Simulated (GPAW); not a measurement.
## O K-edge XANES of Sr2Ti2O5 (Cmmm)

How do site, polarisation and core hole shape the O K edge of Sr2Ti2O5 (Cmmm)?

Program: GPAW 26.7.0. Level of theory: X-ray absorption from dipole matrix elements to empty bands, plane-wave PAW LDA+U. Results are calculated unless marked as measured.

## (1) Starting point

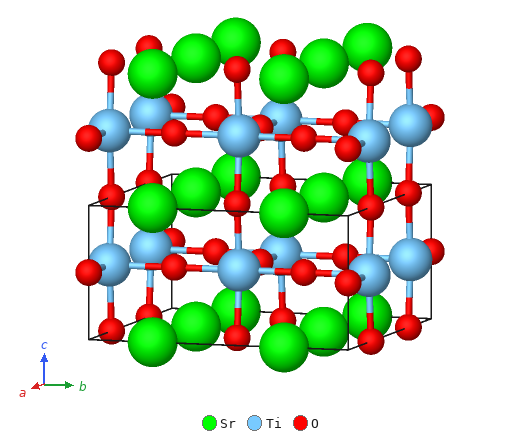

The cell as given, slightly off an axis (strontium green, titanium blue, oxygen red). 1×1×2 cells are drawn. This picture shows the conventional cell, with its axes. Some periodic images of atoms are drawn too.

Structure file:

```cif
data_structure
_symmetry_space_group_name_H-M 'Cmmm'
_symmetry_Int_Tables_number 65
_cell_length_a 7.8155
_cell_length_b 7.9507
_cell_length_c 3.9400
_cell_angle_alpha 90.000
_cell_angle_beta 90.000
_cell_angle_gamma 90.000
_cell_volume 244.83
loop_
_atom_site_label
_atom_site_type_symbol
_atom_site_symmetry_multiplicity
_atom_site_Wyckoff_symbol
_atom_site_fract_x
_atom_site_fract_y
_atom_site_fract_z
_atom_site_occupancy
Sr1 Sr 4 i 0.50000 0.25350 0.00000 1
Ti1 Ti 4 h 0.24960 0.00000 0.50000 1
O1 O 2 d 0.00000 0.00000 0.50000 1
O2 O 4 g 0.27480 0.00000 0.00000 1
O3 O 4 f 0.25000 0.75000 0.50000 1
```

## (2) The field without a hole

A plain self-consistent run shows whether there is a gap, which decides the set-up of the core-hole run.

Input file scf.py:

```python
import numpy as np
from ase import Atoms
from ase.parallel import parprint, paropen
from gpaw import GPAW, PW, FermiDirac, Mixer, MixerDif, setup_paths
from gpaw.test import gen
setup_paths.insert(0, '.')
gen('O', name='nch1s', xcname='LDA', corehole=(1, 0, 0), write_xml=True)
from gpaw.mpi import world
world.barrier()

atoms = Atoms('Sr2Ti2O5',
    cell=[[3.90773, -3.975337, 0],
     [3.90773, 3.975337, 0],
     [0, 0, 3.940037]],
    scaled_positions=[[0.246496, 0.753504, 0],
     [0.753504, 0.246496, 0],
     [0.249601, 0.249601, 0.5],
     [0.750399, 0.750399, 0.5],
     [0, 0, 0.5],
     [0.274803, 0.274803, 0],
     [0.725197, 0.725197, 0],
     [0.5, 0, 0.5],
     [0, 0.5, 0.5]],
    pbc=True)
atoms.calc = calc = GPAW(legacy_gpaw=True, mode=PW(500, force_complex_dtype=True), xc='LDA', setups={'Ti': ':d,3', 4: 'nch1s'},
    kpts={'size': (5, 5, 6), 'gamma': True}, occupations=FermiDirac(0.05),
    charge=0, mixer=Mixer(0.05, 8, 50), maxiter=150,
    convergence={'density': 0.0001, 'eigenstates': 1e-6}, txt='scf.txt')
energy = atoms.get_potential_energy() + calc.get_reference_energy()
ef = calc.get_fermi_level()
out = dict(energy=energy, fermi=ef, forces=atoms.get_forces().tolist())
parprint(f'all-electron energy {energy:.4f} eV, Fermi level {ef:.4f} eV')
ev = np.array([[calc.get_eigenvalues(k, s) for k in range(len(calc.get_ibz_k_points()))] for s in range(calc.get_number_of_spins())])
out['homo'], out['lumo'], out['counts'] = ev[ev < ef].max(), ev[ev > ef].min(), sorted(set((ev < ef).sum((0, 2)).tolist()))
out['filled'] = (ev[:, 0] < ef).sum(1).tolist()
import json
with paropen('out.json', 'w') as f:
    json.dump(out, f)
```

The run is started by

```sh
> OMP_NUM_THREADS=1 mpirun -n 4 gpaw python scf.py
```

Numbers of over 12 decimals in the logs are rounded to 6 here.

The log of the run:

```text
Input parameters:
  convergence: {density: 0.0001,
                eigenstates: 1e-06}
  kpts: {gamma: True,
         size: (5, 5, 6)}
  maxiter: 150
  mixer: {backend: pulay,
          beta: 0.05,
          method: separate,
          nmaxold: 8,
          weight: 50}
  mode: {ecut: 500.0,
         force_complex_dtype: True,
         name: pw}
  occupations: {fixmagmom: False,
                name: fermi-dirac,
                width: 0.05}
  setups: {4: nch1s,
           Ti: :d,3}

Initialize ...

[... PAW data sets ...]

Reference energy: -229280.908588  # eV

Spin-paired calculation

[... convergence settings ...]
Symmetries present (total): 8
  [... symmetry matrices ...]

150 k-points: 5 x 5 x 6 Monkhorst-Pack grid + [0.000000,0.000000,1/12]
36 k-points in the irreducible part of the Brillouin zone
       k-points in crystal coordinates                weights
   0:     0.00000000    0.00000000    0.00000000          1/150
   1:     0.00000000    0.00000000    0.16666667          2/150
   2:     0.00000000    0.00000000    0.33333333          2/150
   3:     0.00000000    0.00000000    0.50000000          1/150
   4:     0.20000000   -0.20000000    0.00000000          2/150
   5:     0.20000000   -0.20000000    0.16666667          4/150
   6:     0.20000000   -0.20000000    0.33333333          4/150
   7:     0.20000000   -0.20000000    0.50000000          2/150
   8:     0.20000000    0.00000000    0.00000000          4/150
   9:     0.20000000    0.00000000    0.16666667          8/150
          ...
  35:     0.40000000    0.40000000    0.50000000          2/150

Wave functions: Plane wave expansion
  Cutoff energy: 500.000 eV
  Number of coefficients (min, max): 3090, 3128
  Pulay-stress correction: 0.000000 eV/Ang^3 (de/decut=0.000000)
  Using FFTW library
  Wavefunction extrapolation:
    Improved wavefunction reuse through dual PAW basis

Occupation numbers: Fermi-Dirac:
  width: 0.0500  # eV

Eigensolver
   Davidson(niter=2)

Densities:
  Coarse grid: 30*30*21 grid
  Fine grid: 60*60*42 grid
  Total Charge: 0.000000

Density mixing:
  Method: separate
  Backend: pulay
  Linear mixing parameter: 0.05
  old densities: 8
  Width of damping distribution: 1.1
  Damping of long wavelength oscillations: 50

[... Hamiltonian set-up ...]
Number of atoms: 9
Number of atomic orbitals: 56
Number of bands in calculation: 49
Number of valence electrons: 74
Bands to converge: occupied

... initialized

Initializing position-dependent things.

Density initialized from atomic densities
Creating initial wave functions:
  49 bands from LCAO basis set

              O
        O    Ti        Ti
            O      Sr
              O       O
                 Sr

Atomic positions and initial magnetic moments

Positions:
   0 Sr     3.907730    2.015528    0.000000    ( 0.0000,  0.0000,  0.0000)
   1 Sr     3.907730   -2.015528    0.000000    ( 0.0000,  0.0000,  0.0000)
   2 Ti     1.950747   -0.000000    1.970018    ( 0.0000,  0.0000,  0.0000)
   3 Ti     5.864713   -0.000000    1.970018    ( 0.0000,  0.0000,  0.0000)
   4 O      0.000000    0.000000    1.970018    ( 0.0000,  0.0000,  0.0000)
   5 O      2.147712   -0.000000    0.000000    ( 0.0000,  0.0000,  0.0000)
   6 O      5.667748    0.000000    0.000000    ( 0.0000,  0.0000,  0.0000)
   7 O      1.953865   -1.987669    1.970018    ( 0.0000,  0.0000,  0.0000)
   8 O      1.953865    1.987669    1.970018    ( 0.0000,  0.0000,  0.0000)

Unit cell:
           periodic     x           y           z      points  spacing
  1. axis:    yes    3.907730   -3.975337    0.000000    30     0.1858
  2. axis:    yes    3.907730    3.975337    0.000000    30     0.1858
  3. axis:    yes    0.000000    0.000000    3.940037    21     0.1876

  Lengths:   5.574375   5.574375   3.940037
  Angles:   90.000000  90.000000  90.982740

Effective grid spacing dv^(1/3) = 0.1864

iter:   1   -78.016617
iter:   2   -75.126133   -0.81  -0.98
iter:   3   -69.243240   -0.61  -1.05
iter:   4   -69.247922   -1.88  -1.39
iter:   5   -69.803701   -1.59  -1.41
iter:   6   -69.375573   -1.13  -1.48
iter:   7   -69.348179   -2.37  -1.79
iter:   8   -69.092388   -2.06  -1.79
iter:   9   -69.148231   -3.09  -2.15
iter:  10   -69.130620   -3.87  -2.04
iter:  11   -69.056128   -2.47  -2.07
iter:  12   -69.063045   -2.56  -2.60
iter:  13   -69.061125c  -3.82  -2.59
iter:  14   -69.056820c  -4.00  -2.64
iter:  15   -69.055567c  -3.87  -2.91
iter:  16   -69.055799c  -4.34  -3.40
iter:  17   -69.056234c  -4.33  -3.39
iter:  18   -69.055973c  -4.70  -3.18
iter:  19   -69.056043c  -5.07  -3.81
iter:  20   -69.056041c  -5.76  -3.79
iter:  21   -69.056106c  -5.57  -3.94
iter:  22   -69.056095c  -6.94c -3.82
iter:  23   -69.056082c  -6.20c -3.90
iter:  24   -69.056151c  -6.66c -4.09c

Converged after 24 iterations.

Dipole moment: (-0.000000, 0.000000, -0.000000) |e|*Ang

Energy contributions relative to reference atoms: (reference = -229280.908588)

Kinetic:        +37.066487
Potential:      -42.115184
External:        +0.000000
XC:             -63.834842
Entropy (-ST):   -0.019714
Local:           -0.162754
SIC:             +0.000000
--------------------------
Free energy:    -69.066008
Extrapolated:   -69.056151

Showing only first 2 kpts
 Kpt  Band  Eigenvalues  Occupancy
  0    35      5.07661    2.00000
  0    36      7.51432    2.00000
  0    37      8.04541    1.97589
  0    38      8.24504    1.20381

  1    35      5.03110    2.00000
  1    36      7.57723    2.00000
  1    37      8.29053    0.75678
  1    38      8.52182    0.01185

Fermi level: 8.26571

No gap
No difference between direct/indirect transitions

Forces in eV/Ang:
  0 Sr    0.00000   -0.09546    0.00000
  1 Sr    0.00000    0.09546    0.00000
  2 Ti    0.21239    0.00000    0.00000
  3 Ti   -0.21239    0.00000    0.00000
  4 O    -0.00000    0.00000    0.00000
  5 O    -0.07691    0.00000    0.00000
  6 O     0.07691    0.00000    0.00000
  7 O    -0.00000    0.00000    0.00000
  8 O     0.00000    0.00000    0.00000
Scalar-relativistic atomic LDA calculation for O (Oxygen, Z=8)
Core hole in 1s state (1s occupation: 2.0)
300 radial gridpoints.
|------------------------------------------------|
|------------------------------------------------|
[... the atom generator's iteration count ...]

Energy contributions:
-------------------------
Kinetic:      +74.266897
XC:            -7.772280
Potential:   -141.018865
-------------------------
Total:        -74.524248

state      eigenvalue         ekin         rmax
-----------------------------------------------
1s^2.0 :   -18.772897    28.821965        0.130
2s^2.0 :    -0.872866     3.204810        0.874
2p^4.0 :    -0.337925     2.553337        0.813
-----------------------------------------------
(units: Bohr and Hartree)

Generating PAW setup
Kinetic energy of the core from tauc = 57.689706
Cutoffs:
rc(s)=1.300
rc(p)=1.130
rc(d)=1.170
rc(vbar)=1.300
rc(comp)=1.260
rc(nct)=1.300

Kinetic energy of the core states: 57.643930
Charge: 0.0
Core electrons: 2.0
Valence electrons: 6.0
Pseudo-core charge: 0.000776
Shape function alpha=6.299
Pseudo-electron charge 5.666261
state    eigenvalue         norm
--------------------------------
2s(2) :    -0.872866     1.079797
*s    :     0.127134
2p(4) :    -0.337925     0.876472
*p    :     0.662075
*d    :     0.000000
--------------------------------

Diagonalizing with gridspacing h=0.050

state   all-electron     PAW
-------------------------------
2s:      -0.872866    -0.873954
2p:      -0.337925    -0.341740
*d:                    0.050276
*f:                    0.077289
-------------------------------
all-electron energy -229349.9647 eV, Fermi level 8.2657 eV
```

Run time: 60 s. Hardware: 4 MPI ranks of Intel Xeon Platinum 8488C (Sapphire Rapids), shared host; peak memory 0.25 GiB.

The mesh shows no gap, so the system is treated as a metal and the core electron is put at the Fermi level (neutral cell).

## (3) Spectrum without a core hole, O atom 5

This cheap baseline ignores the attraction of the hole: it shows the absorber's empty states as they are in the ground state. The data set with a hole of occupation 0 only carries the core orbital.

The absorber has 2 Ti at 1.95 Å (linear, site symmetry mmm).

Input file xas.py:

```python
import numpy as np
from ase import Atoms
from ase.parallel import parprint, paropen
from gpaw import GPAW, PW, FermiDirac, Mixer, MixerDif, setup_paths
from gpaw.test import gen
setup_paths.insert(0, '.')
gen('O', name='nch1s', xcname='LDA', corehole=(1, 0, 0), write_xml=True)
from gpaw.mpi import world
world.barrier()

atoms = Atoms('Sr2Ti2O5',
    cell=[[3.90773, -3.975337, 0],
     [3.90773, 3.975337, 0],
     [0, 0, 3.940037]],
    scaled_positions=[[0.246496, 0.753504, 0],
     [0.753504, 0.246496, 0],
     [0.249601, 0.249601, 0.5],
     [0.750399, 0.750399, 0.5],
     [0, 0, 0.5],
     [0.274803, 0.274803, 0],
     [0.725197, 0.725197, 0],
     [0.5, 0, 0.5],
     [0, 0.5, 0.5]],
    pbc=True)
atoms.calc = calc = GPAW(legacy_gpaw=True, mode=PW(500, force_complex_dtype=True), xc='LDA', setups={'Ti': ':d,3', 4: 'nch1s'},
    kpts={'size': (6, 6, 9), 'gamma': True}, occupations=FermiDirac(0.1),
    charge=0, mixer=Mixer(0.05, 8, 50), maxiter=150,
    convergence={'density': 0.0001, 'eigenstates': 1e-6}, txt='scf.txt')
energy = atoms.get_potential_energy() + calc.get_reference_energy()
ef = calc.get_fermi_level()
out = dict(energy=energy, fermi=ef, forces=atoms.get_forces().tolist())
parprint(f'all-electron energy {energy:.4f} eV, Fermi level {ef:.4f} eV')
ev = np.array([[calc.get_eigenvalues(k, s) for k in range(len(calc.get_ibz_k_points()))] for s in range(calc.get_number_of_spins())])
out['homo'], out['lumo'], out['counts'] = ev[ev < ef].max(), ev[ev > ef].min(), sorted(set((ev < ef).sum((0, 2)).tolist()))
out['filled'] = (ev[:, 0] < ef).sum(1).tolist()

from ase.units import Ha
from gpaw.xas import dipole_matrix_elements
nb = int(calc.get_number_of_electrons() / 2) + 86
top, nb = nb, nb + 8 + nb // 12
nscf = calc.fixed_density(kpts={'size': (4, 4, 5), 'gamma': True}, nbands=nb,
    convergence={'bands': top, 'eigenstates': 5e-3}, maxiter=60, txt='nscf.txt')
cell = atoms.cell.array
ops = [cell.T @ U.T @ np.linalg.inv(cell.T) for U in nscf.wfs.kd.symmetry.op_scc]
E = np.arange(-25, 34, 0.1)
fwhm = np.interp(E, [4, 25], [0.9, 3.5])
Y, X, zero, highest = 0, 0, 1e9, 1e9
for spin in range(nscf.get_number_of_spins()):
    wfs = nscf.wfs
    mine = wfs.bd.get_slice()  # this rank's bands
    A = dipole_matrix_elements(wfs.setups[4])
    eps = np.zeros((wfs.kd.nibzkpts, nb))
    d = np.zeros((3, A.shape[1], wfs.kd.nibzkpts, nb), complex)
    for kpt in wfs.kpt_u:
        if kpt.s == spin and 4 in kpt.P_ani:
            eps[kpt.k, mine] = kpt.eps_n * Ha
            d[:, :, kpt.k, mine] = (kpt.weight * wfs.nspins / 2) ** 0.5 * np.inner(A, kpt.P_ani[4])
    world.sum(eps)
    world.sum(d)
    T = np.einsum('amkn,bmkn->abkn', d, d.conj()).real
    T = sum(np.einsum('ai,ijkn,bj->abkn', R, T, R) for R in ops) / len(ops)
    empty = eps > ef
    zero, highest = min(zero, eps[empty].min()), min(highest, eps[:, top - 1].min())
    lines = [(eps, T, empty)] if spin == 0 else lines + [(eps, T, empty)]
for eps, T, empty in lines:
    f = np.einsum('aakn->akn', T).reshape(3, -1)
    x = eps.ravel() - zero
    w = np.interp(x, E, fwhm) / 2.35482
    g = np.exp(-0.5 * ((E[:, None] - x) / w) ** 2) / (w * (2 * np.pi) ** 0.5)
    Y = Y + (f * empty.ravel()) @ g.T
    X = X + (f * ~empty.ravel()) @ g.T
out.update(E=E.round(2).tolist(), xas=Y.tolist(), xes=X.tolist(), zero=zero, valid=highest - zero, nk=len(eps), nb=nb)
for i in range(0, len(E), 10):
    parprint(f'{E[i]:7.2f}', *(f'{v:10.3e}' for v in Y[:, i]))
import json
with paropen('out.json', 'w') as f:
    json.dump(out, f)
```

The run is started by

```sh
> OMP_NUM_THREADS=1 mpirun -n 4 gpaw python xas.py
```

The log of the run:

```text
Input parameters:
  convergence: {density: 0.0001,
                eigenstates: 1e-06}
  kpts: {gamma: True,
         size: (6, 6, 9)}
  maxiter: 150
  mixer: {backend: pulay,
          beta: 0.05,
          method: separate,
          nmaxold: 8,
          weight: 50}
  mode: {ecut: 500.0,
         force_complex_dtype: True,
         name: pw}
  occupations: {fixmagmom: False,
                name: fermi-dirac,
[...]
*p    :     0.662075
*d    :     0.000000
--------------------------------

Diagonalizing with gridspacing h=0.050

state   all-electron     PAW
-------------------------------
2s:      -0.872866    -0.873954
2p:      -0.337925    -0.341740
*d:                    0.050276
*f:                    0.077289
-------------------------------
all-electron energy -229349.9531 eV, Fermi level 8.2591 eV
[...]
32.00  5.510e-05  6.925e-05  8.774e-05
  33.00  6.908e-05  7.813e-05  8.584e-05
[key lines of the parts left out:]
Converged after 23 iterations.
Dipole moment: (-0.000000, 0.000000, -0.000000) |e|*Ang
Free energy:    -69.094634
Fermi level: 8.25914
```

It took 1.9 min on 4 MPI ranks; peak memory 0.38 GiB.

The O K spectrum, O atom 5, no core hole (energy from the lowest empty level; intensity scaled to a mean of 1 over the first 20 eV; polarised curves are means over the symmetry-equivalent atoms):

```tsv
E (eV)	isotropic	ε ∥ x	ε ∥ y	ε ∥ z
-2.0	0.00	0.00	0.00	0.00
-0.5	0.04	0.04	0.06	0.01
1.0	1.36	0.43	1.09	2.56
2.5	1.11	2.41	0.47	0.45
4.0	1.28	1.31	1.28	1.26
5.5	1.80	1.19	1.95	2.26
7.0	0.64	0.43	0.90	0.57
8.5	0.85	0.14	1.15	1.25
10.0	0.76	0.37	0.98	0.92
11.5	1.38	1.76	1.28	1.10
13.0	1.40	2.80	0.75	0.65
14.5	0.56	1.16	0.26	0.24
16.0	0.44	0.59	0.41	0.32
17.5	0.64	0.50	0.78	0.66
19.0	0.83	0.44	1.00	1.05
20.5	0.78	0.37	0.97	0.99
22.0	0.59	0.32	0.73	0.71
23.5	0.47	0.27	0.58	0.55
25.0	0.45	0.28	0.53	0.53
26.5	0.51	0.39	0.54	0.61
28.0	0.58	0.53	0.55	0.66
29.5	0.61	0.56	0.56	0.71
31.0	0.69	0.55	0.65	0.88
```

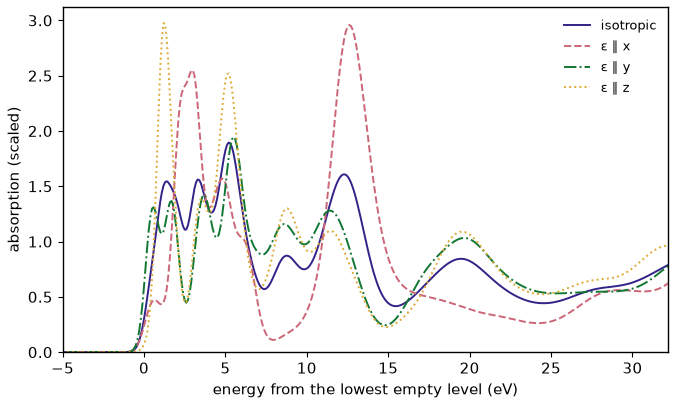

The O K edge, O atom 5, no core hole: main maxima at 3.3, 5.2 and 12.3 eV.

Main maxima below 24 eV (height): 1.4 eV (1.55), 3.3 eV (1.56), 5.2 eV (1.90), 8.8 eV (0.87), 12.3 eV (1.61) and 19.5 eV (0.84). A K edge sees empty p states; the first features are O p mixed into the empty d states of the Ti neighbours, and the broad ones above probably into the cations' higher empty bands.

The same matrix elements for filled bands give the O K emission of O atom 5 (ground-state approximation; energy from the lowest empty level, largest value 1):

```tsv
E (eV)	emission
-24.0	0.00
-22.5	0.00
-21.0	0.00
-19.5	0.00
-18.0	0.00
-16.5	0.00
-15.0	0.00
-13.5	0.00
-12.0	0.00
-10.5	0.00
-9.0	0.00
-7.5	0.05
-6.0	0.87
-4.5	0.40
-3.0	0.08
-1.5	0.00
0.0	0.03
1.5	0.00
3.0	0.00
```

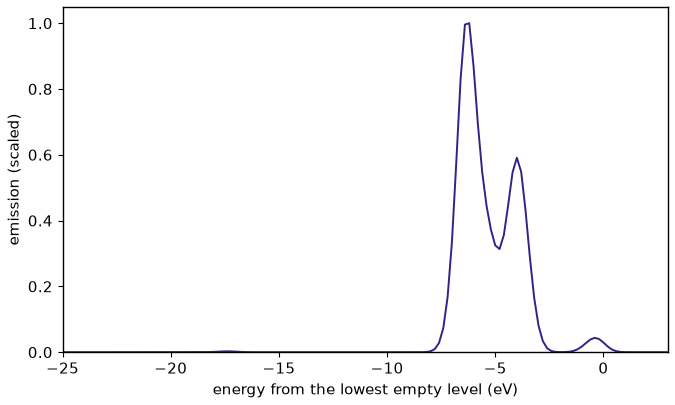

X-ray emission from the filled bands.

Emission maxima: -6.2 eV (1.00) and -4.0 eV (0.59).

(Part 1 of 4 ends here.)

[Banner, clock and machine lines of the logs are left out without a mark of their own.]

[Logs are printed without paths, hosts, clocks, repeated set-up lines and the standing remarks that a program may print on its own settings, such as how far it seeks lower states.]

[Hosts, paths, dates, database ids (printed as entryN), source tags and the programs' standing remarks are cut or masked in the printed files.]

[Lists of maxima count a maximum above −3 eV only where it reaches 4 % of the highest in the window and stands out from its surroundings by 2 % of it (1.5 % where it reaches 55 %); shoulders and weaker maxima are passed over, and of the rest the first, up to two pre-edge ones and the few strongest are named.]
